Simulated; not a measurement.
**Geometry relaxation, with input and output: Co2Pd2CO5 (part 1 of 3)**

System: Co2Pd2CO5 (slab, 10 atoms in the cell).
Method: DFT PBEsol, scalar-relativistic, plane waves, PAW, no spin polarisation.

The structure derives from an entry of the Crystallography Open Database. The input holds or restrains some coordinates. Forces given for the steps count only the free coordinates. It belongs to a series of runs on one base structure; here: CO put at a hollow Pd-Pd-Pd site.

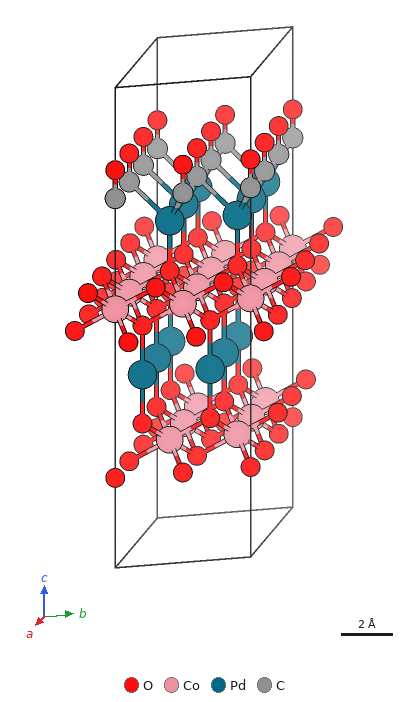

Figure 1. The input geometry (ball-and-stick view of the 3 × 2 repeat of the cell, with the vacuum cut short, seen slightly off an axis; bonded neighbours outside the cell are drawn too). An atom can appear more than once, as a periodic image.

Summary

- outcome: converged under the restraints of the input
- electrons treated: 104
- free energy: −27045.3204 eV
- work function, top face: 7.06 eV
- work function, bottom face: 7.62 eV
- Fermi energy: 2.471 eV
- gap on the k-point mesh: none (metallic)
- final volume: 205.28 Å³
- work function (upper face): 7.06 eV
- largest force (length of the vector) at the end, held atoms and coordinates included: 1.319 eV/Å
- hardware: 2 threads of AMD EPYC (Zen 5), 16 GiB of memory available, shared host
- wall time: 32 s (CPU time 63 s)
- peak memory: 0.66 GiB

Warnings of the run: the exchange-correlation potential is rough where the density is thin. The run has no spin polarisation, so a magnetic state may lie lower.

Input file
```yaml
crystal:
  lattice:
    - [2.8149341053, 0.0, 0.0]
    - [-1.4074670527, 2.4378044452, 0.0]
    - [0.0, 0.0, 29.9144771215]
  atoms:
    - { symbol: O, position: [0.0, 0.0, 0.2841433586] }
    - { symbol: Co, position: [0.3333333333, 0.6666666667, 0.3160086675] }
    - { symbol: O, position: [0.6666666667, 0.3333333333, 0.3478739763] }
    - { symbol: Pd, position: [0.6666666667, 0.3333333333, 0.4141912635] }
    - { symbol: O, position: [0.6666666667, 0.3333333333, 0.4807654396] }
    - { symbol: Co, position: [0.0, 0.0, 0.5128772483] }
    - { symbol: O, position: [0.3333333333, 0.6666666667, 0.544741993] }
    - { symbol: Pd, position: [0.3333333333, 0.6666666667, 0.6129309191] }
    - { symbol: C, position: [0.0, 0.0, 0.6630738647] }
    - { symbol: O, position: [0.0, 0.0, 0.7015167897] }
basis:
  ecutwfc: 420
kpoints:
  mp_grid: { grid: [12, 12, 1] }
hamiltonian:
  xc: pbesol
scf:
  occupations: { method: gaussian, width: 0.1 }
output:
  forces: true
  eigenvalues: true
  write_density: true
  write_potential: true
  elf: true
  volumetric_format: npy
relax:
  adjacent_minimum: "off"
  f_tol: 0.03
  max_steps: 70
  constraints: [{ sites: [0, 1, 2, 3] }]
efield:
  axis: 3
  dipole_correction: true
  ramp_width: 0.04
```

Launch command:
```bash
dft run input.yaml --threads 2 --pin off --max-ram 5120MiB --backend cpu --events-out ev --progress --plain --runs-dir out
```

What the program printed
```
Engine: dft, x86_64-unknown-linux-gnu
Pseudopotentials: kind: paw
Pseudopotential: O, paw, valence charge 6, recommended cutoff 420 eV (normal), O.paw
Pseudopotential: Co, paw, valence charge 17, recommended cutoff 420 eV (normal), Co.paw
Pseudopotential: Pd, paw, valence charge 18, recommended cutoff 420 eV (normal), Pd.paw
Pseudopotential: C, paw, valence charge 4, recommended cutoff 420 eV (normal), C.paw
Functional definition: PBEsol
  exchange = pbesol_x
  correlation = pbesol_c
Crystal: 10 atoms, lattice volume = 205.281 Å³
Basis set: ecut = 420 eV, 4071 PW (Γ), exchange–correlation on 40×40×400 points (8 copies of the dense FFT grid, shifted against one another)
Bands: 63, of which v1, the nominal top of the filled ones, is band 52 counted from 1 (51 counted from 0)
Symmetry: 6 space group operations
Space group: P3m1 (ITA 156), of the structure as read, at distance tolerance 5.9e-5 Å
k-points: 19 of 144 (time reversal used)
Non-local potential: O, projectors of the file, l = 0: 2, l = 1: 2, l = 2: 1
Non-local potential: Co, projectors of the file, l = 0: 3, l = 1: 2, l = 2: 3, l = 3: 1
Non-local potential: Pd, projectors of the file, l = 0: 2, l = 1: 2, l = 2: 2, l = 3: 1
Non-local potential: C, projectors of the file, l = 0: 2, l = 1: 2, l = 2: 1
PAW form: soft (Blöchl's): semilocal exchange-correlation on the pseudo side does not see the compensation charge
PAW frozen core: O, regenerated for the run's functional, and the local potential with it (the file was generated under x = pbe(κ = 0.804, μ = 0.2195149727645171), c = pbe(β = 0.06672455060314922))
PAW frozen core: Co, regenerated for the run's functional, and the local potential with it (the file was generated under x = pbe(κ = 0.804, μ = 0.2195149727645171), c = pbe(β = 0.06672455060314922))
PAW frozen core: Pd, regenerated for the run's functional, and the local potential with it (the file was generated under x = pbe(κ = 0.804, μ = 0.2195149727645171), c = pbe(β = 0.06672455060314922))
PAW frozen core: C, regenerated for the run's functional, and the local potential with it (the file was generated under x = pbe(κ = 0.804, μ = 0.2195149727645171), c = pbe(β = 0.06672455060314922))
PAW one-centre angular grid: O, 110 points (default); XC on 64 Gauss nodes
PAW one-centre angular grid: Co, 590 points (default); XC on 64 Gauss nodes
PAW one-centre angular grid: Pd, 590 points (default); XC on 64 Gauss nodes
PAW one-centre angular grid: C, 110 points (default); XC on 64 Gauss nodes
Initial density: superposition of atomic densities (neutral atoms: chi_scale 0, normalization atom), corrected by the library's trained network
Initial wavefunctions: pseudopotential atomic-orbital guess
Functional: x = pbesol(κ = 0.804, μ = 0.12345679012345678), c = pbesol(β = 0.046)
SCF iter   1: F=—  HF=-27045.324655 eV  |F-HF|=—  |Δ(HF+E_count)|=         —  Δρ=2.32e-2  dr2=7.79e0  ethr=1.77e-3  p=0.053 e·Å  D=4.71e-2 V/Å  ΔV_dip=-1.41 eV  dr2_dipole=2.91e0  V_vac-E_F(+/−)=6.39/7.80 eV  ⟨swp⟩=9.0  Hψ=5664  notcnv=0  defer=8
efield: sawtooth ramp at fractional position 0.9728 (placed from the atoms, in the widest stretch of the axis that holds none; the zero of the levels goes with the place), width 0.0400; the density the first Hamiltonian is built on has a dipole p = 0.053 e·Å; the dipole correction subtracts the counter field D = 4.71e-2 V/Å, which shifts the + side's vacuum level by -1.41 eV against the − side's; the planar-averaged density in the ramp window peaks in size at 2.8e-5 e/Å³
preconditioner: auto → LDOS  [metal: Δε(μ)=0.064 eV  Ē_g=9.918 eV  σ=0.100 eV  W_gap=0.34  n_scr=22 (ndim 8)  ℏωp=22.0 eV  f_vac=0.514  D(μ)=4.06/eV (n_scr^D=18)  β→1.0]
SCF iter   2: F=—  HF=-27046.048024 eV  |F-HF|=—  |Δ(HF+E_count)|=   7.23e-1  Δρ=1.06e-1  dr2=6.39e1  ethr=1.77e-3  p=0.060 e·Å  D=5.26e-2 V/Å  ΔV_dip=-1.57 eV  dr2_dipole=6.20e0  V_vac-E_F(+/−)=5.67/7.25 eV  ⟨swp⟩=2.8  Hψ=2135  notcnv=0  defer=48  recentre
SCF iter   3: F=—  HF=-27045.194435 eV  |F-HF|=—  |Δ(HF+E_count)|=   8.54e-1  Δρ=1.61e-2  dr2=2.98e0  ethr=1.77e-3  p=0.038 e·Å  D=3.38e-2 V/Å  ΔV_dip=-1.01 eV  dr2_dipole=9.57e-1  V_vac-E_F(+/−)=6.52/7.53 eV  ⟨swp⟩=2.8  Hψ=1979  notcnv=0  defer=30
SCF iter   4: F=—  HF=-27045.175162 eV  |F-HF|=—  |Δ(HF+E_count)|=   1.93e-2  Δρ=1.47e-2  dr2=1.29e0  ethr=1.77e-3  p=0.012 e·Å  D=1.02e-2 V/Å  ΔV_dip=-0.30 eV  dr2_dipole=5.13e-1  V_vac-E_F(+/−)=7.17/7.47 eV  ⟨swp⟩=2.0  Hψ=1446  notcnv=0  defer=40
SCF iter   5: F=—  HF=-27045.138426 eV  |F-HF|=—  |Δ(HF+E_count)|=   3.67e-2  Δρ=8.67e-3  dr2=6.58e-1  ethr=1.24e-3  p=0.033 e·Å  D=2.87e-2 V/Å  ΔV_dip=-0.86 eV  dr2_dipole=1.70e-1  V_vac-E_F(+/−)=6.72/7.58 eV  ⟨swp⟩=2.0  Hψ=1295  notcnv=0  defer=45
SCF iter   6: F=—  HF=-27045.125216 eV  |F-HF|=—  |Δ(HF+E_count)|=   1.32e-2  Δρ=5.55e-3  dr2=2.26e-1  ethr=6.32e-4  p=0.032 e·Å  D=2.84e-2 V/Å  ΔV_dip=-0.85 eV  dr2_dipole=3.90e-2  V_vac-E_F(+/−)=6.76/7.60 eV  ⟨swp⟩=1.9  Hψ=1779  notcnv=0  defer=44
SCF iter   7: F=—  HF=-27045.119630 eV  |F-HF|=—  |Δ(HF+E_count)|=   5.59e-3  Δρ=2.56e-3  dr2=3.96e-2  ethr=2.17e-4  p=0.034 e·Å  D=2.99e-2 V/Å  ΔV_dip=-0.90 eV  dr2_dipole=6.04e-3  V_vac-E_F(+/−)=6.72/7.62 eV  ⟨swp⟩=1.4  Hψ=1325  notcnv=0  defer=44
SCF iter   8: F=—  HF=-27045.118707 eV  |F-HF|=—  |Δ(HF+E_count)|=   9.23e-4  Δρ=7.31e-4  dr2=4.89e-3  ethr=3.81e-5  p=0.033 e·Å  D=2.95e-2 V/Å  ΔV_dip=-0.88 eV  dr2_dipole=1.06e-3  V_vac-E_F(+/−)=6.74/7.62 eV  ⟨swp⟩=1.1  Hψ=1182  notcnv=0  defer=44
SCF iter   9: F=—  HF=-27045.118646 eV  |F-HF|=—  |Δ(HF+E_count)|=   6.13e-5  Δρ=3.92e-4  dr2=5.39e-4  ethr=4.70e-6  p=0.034 e·Å  D=2.97e-2 V/Å  ΔV_dip=-0.89 eV  dr2_dipole=5.59e-5  V_vac-E_F(+/−)=6.73/7.62 eV  ⟨swp⟩=1.5  Hψ=1207  notcnv=0  defer=44
SCF iter  10: F=—  HF=-27045.118688 eV  |F-HF|=—  |Δ(HF+E_count)|=   4.22e-5  Δρ=1.14e-4  dr2=1.85e-4  ethr=5.18e-7  p=0.034 e·Å  D=2.97e-2 V/Å  ΔV_dip=-0.89 eV  dr2_dipole=8.07e-5  V_vac-E_F(+/−)=6.74/7.62 eV  ⟨swp⟩=1.8  Hψ=1416  notcnv=0  defer=44
SCF iter  11: F=—  HF=-27045.118702 eV  |F-HF|=—  |Δ(HF+E_count)|=   1.35e-5  Δρ=8.30e-5  dr2=9.77e-5  ethr=1.78e-7  p=0.034 e·Å  D=2.96e-2 V/Å  ΔV_dip=-0.89 eV  dr2_dipole=3.82e-5  V_vac-E_F(+/−)=6.74/7.62 eV  ⟨swp⟩=1.0  Hψ=1152  notcnv=0  defer=44
SCF iter  12: F=-27045.118695 eV  HF=-27045.118706 eV  |F-HF|=1.07e-5  |Δ(HF+E_count)|=   3.74e-6  Δρ=3.21e-5  dr2=9.57e-6  ethr=2.16e-8  p=0.034 e·Å  D=2.96e-2 V/Å  ΔV_dip=-0.89 eV  dr2_dipole=2.71e-6  V_vac-E_F(+/−)=6.74/7.62 eV  ⟨swp⟩=23.2  Hψ=13122  notcnv=0
SCF 1 converged in 12 iterations: F = -27045.118695 eV  dr2 = 9.57e-6
  Residual-converged pass: ⟨swp⟩=1.0  Hψ=1273  notcnv=0  max |occ|·‖R‖ = 7.0e-9 eV (tolerance 1.0e-8 eV)  dr2=9.57e-6  dr2_onsite=2.85e-7  max |Δocc| = 1.0e-10
  greatest PAW one-centre occupation: 1.001 electrons in one spin orbital (limit 2), on the Co atom at site 1 (counted from 0), in its partial waves of l = 0
relax step   1: F+E_penalty+E_count = -27045.11869478 eV  Δ(F+E_penalty+E_count) = +0.000e0 eV  max|allowed force component| = 2.350e0 eV/Å  Δτ_max = 0.0000 Å  (12 SCF iters, dr2 threshold 2.25e-5 eV, accepted)
Initial density: handed on by an earlier stage of this run
Initial wavefunctions: those handed on with the density
iter 1 solved again at ethr=5.81e-5 eV; its pass at ethr=3.10e-3 eV (dr2=6.05e-2 eV) is discarded
SCF iter   1: F=—  HF=-27045.270829 eV  |F-HF|=—  |Δ(HF+E_count)|=         —  Δρ=5.57e-3  dr2=6.05e-2  ethr=5.81e-5  p=0.034 e·Å  D=2.96e-2 V/Å  ΔV_dip=-0.89 eV  dr2_dipole=6.92e-3  V_vac-E_F(+/−)=6.74/7.63 eV  ⟨swp⟩=2.0  Hψ=4070  notcnv=0  defer=34
efield: sawtooth ramp at fractional position 0.9728 (handed on by an earlier solve), width 0.0400; the density the first Hamiltonian is built on has a dipole p = 0.034 e·Å; the dipole correction subtracts the counter field D = 2.96e-2 V/Å, which shifts the + side's vacuum level by -0.89 eV against the − side's; the planar-averaged density in the ramp window peaks in size at 1.5e-5 e/Å³
preconditioner: auto → LDOS  [metal: Δε(μ)=0.016 eV  Ē_g=9.962 eV  σ=0.100 eV  W_gap=0.09  n_scr=22 (ndim 8)  ℏωp=22.0 eV  f_vac=0.514  D(μ)=5.76/eV (n_scr^D=20)  β→1.0]
SCF iter   2: F=—  HF=-27045.266973 eV  |F-HF|=—  |Δ(HF+E_count)|=   3.86e-3  Δρ=2.66e-3  dr2=3.61e-2  ethr=5.81e-5  p=0.020 e·Å  D=1.78e-2 V/Å  ΔV_dip=-0.53 eV  dr2_dipole=8.64e-3  V_vac-E_F(+/−)=7.09/7.62 eV  ⟨swp⟩=2.2  Hψ=2104  notcnv=0  defer=34
SCF iter   3: F=—  HF=-27045.261248 eV  |F-HF|=—  |Δ(HF+E_count)|=   5.72e-3  Δρ=1.22e-3  dr2=3.81e-3  ethr=3.47e-5  p=0.027 e·Å  D=2.38e-2 V/Å  ΔV_dip=-0.71 eV  dr2_dipole=6.01e-6  V_vac-E_F(+/−)=6.91/7.62 eV  ⟨swp⟩=2.2  Hψ=2130  notcnv=0  defer=43
SCF iter   4: F=—  HF=-27045.260527 eV  |F-HF|=—  |Δ(HF+E_count)|=   7.21e-4  Δρ=2.66e-4  dr2=1.68e-4  ethr=3.67e-6  p=0.026 e·Å  D=2.30e-2 V/Å  ΔV_dip=-0.69 eV  dr2_dipole=1.65e-6  V_vac-E_F(+/−)=6.94/7.62 eV  ⟨swp⟩=2.8  Hψ=2029  notcnv=0  defer=44
SCF iter   5: F=-27045.260520 eV  HF=-27045.260530 eV  |F-HF|=1.06e-5  |Δ(HF+E_count)|=   3.69e-6  Δρ=7.18e-5  dr2=2.26e-5  ethr=9.62e-8  p=0.026 e·Å  D=2.31e-2 V/Å  ΔV_dip=-0.69 eV  dr2_dipole=6.06e-8  V_vac-E_F(+/−)=6.93/7.62 eV  ⟨swp⟩=21.7  Hψ=13337  notcnv=0
SCF 2 converged in 5 iterations: F = -27045.260520 eV  dr2 = 2.26e-5
[... from here on the iterations of each SCF are left out, up to the last one ...]
relax step   2: F+E_penalty+E_count = -27045.26051981 eV  Δ(F+E_penalty+E_count) = -1.418e-1 eV  max|allowed force component| = 1.236e0 eV/Å  Δτ_max = 0.0711 Å  (5 SCF iters, dr2 threshold 1.00e-4 eV, accepted)
efield: sawtooth ramp at fractional position 0.9728 (handed on by an earlier solve), width 0.0400; the density the first Hamiltonian is built on has a dipole p = 0.026 e·Å; the dipole correction subtracts the counter field D = 2.31e-2 V/Å, which shifts the + side's vacuum level by -0.69 eV against the − side's; the planar-averaged density in the ramp window peaks in size at 9.7e-6 e/Å³
preconditioner: auto → LDOS  [metal: Δε(μ)=0.038 eV  Ē_g=9.980 eV  σ=0.100 eV  W_gap=0.21  n_scr=22 (ndim 8)  ℏωp=22.0 eV  f_vac=0.514  D(μ)=5.84/eV (n_scr^D=20)  β→1.0]
SCF 3 converged in 5 iterations: F = -27045.317787 eV  dr2 = 5.30e-6
relax step   3: F+E_penalty+E_count = -27045.31778657 eV  Δ(F+E_penalty+E_count) = -5.727e-2 eV  max|allowed force component| = 2.174e-1 eV/Å  Δτ_max = 0.0855 Å  (5 SCF iters, dr2 threshold 9.55e-5 eV, accepted)
efield: sawtooth ramp at fractional position 0.9728 (handed on by an earlier solve), width 0.0400; the density the first Hamiltonian is built on has a dipole p = 0.020 e·Å; the dipole correction subtracts the counter field D = 1.78e-2 V/Å, which shifts the + side's vacuum level by -0.53 eV against the − side's; the planar-averaged density in the ramp window peaks in size at 7.2e-6 e/Å³
preconditioner: auto → LDOS  [metal: Δε(μ)=0.026 eV  Ē_g=9.990 eV  σ=0.100 eV  W_gap=0.15  n_scr=22 (ndim 8)  ℏωp=22.0 eV  f_vac=0.514  D(μ)=5.99/eV (n_scr^D=20)  β→1.0]
SCF 4 converged in 6 iterations: F = -27045.317667 eV  dr2 = 2.26e-6
relax step   4: F+E_penalty+E_count = -27045.31766707 eV  Δ(F+E_penalty+E_count) = +1.195e-4 eV  max|allowed force component| = 4.475e-1 eV/Å  Δτ_max = 0.0229 Å  (6 SCF iters, dr2 threshold 2.95e-6 eV, rejected (line search))
efield: sawtooth ramp at fractional position 0.9728 (handed on by an earlier solve), width 0.0400; the density the first Hamiltonian is built on has a dipole p = 0.019 e·Å; the dipole correction subtracts the counter field D = 1.71e-2 V/Å, which shifts the + side's vacuum level by -0.51 eV against the − side's; the planar-averaged density in the ramp window peaks in size at 5.7e-6 e/Å³
preconditioner: auto → LDOS  [metal: Δε(μ)=0.022 eV  Ē_g=9.997 eV  σ=0.100 eV  W_gap=0.12  n_scr=22 (ndim 8)  ℏωp=22.0 eV  f_vac=0.514  D(μ)=6.02/eV (n_scr^D=20)  β→1.0]
SCF 5 converged in 8 iterations: F = -27045.317791 eV  dr2 = 4.68e-9
```
